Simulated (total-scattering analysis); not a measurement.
# Neighbours and bond angles in amorphous Ni

The sample is amorphous Ni at 300 K, 500 atoms in a periodic box. The method: classical molecular dynamics, EAM universal-3 functions (Foiles, Baskes and Daw, Phys. Rev. B 33, 7983 (1986)). The density is 8.50 g/cm³. All curves are averages over 8.0 ps. How it was made: 500 atoms placed at random at 7.86 g/cm³, melted at 2330 K for 8 ps, cooled at 1000 K/ps. So fast a quench leaves no time for crystals.

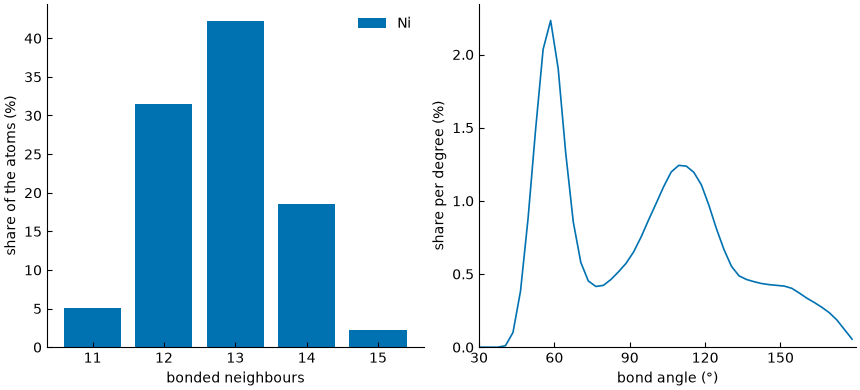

Two atoms count as bonded up to 3.26 Å for Ni–Ni, the first minimum of their pair function. 42 % of the Ni atoms have 13 neighbours (12.81 on average). The angles between two bonds at an atom cluster around 58° and 111°. An angle near 60° belongs to three atoms that are all neighbours of one another, as in dense packings.

Unless a measurement is named, the values are calculated.

Cost of the run (LAMMPS, dynamics of 12592 steps in all, Ni, 500 atoms): 5.9 s of wall time on 1 thread of AMD EPYC 9R45 (Zen 5), shared host.
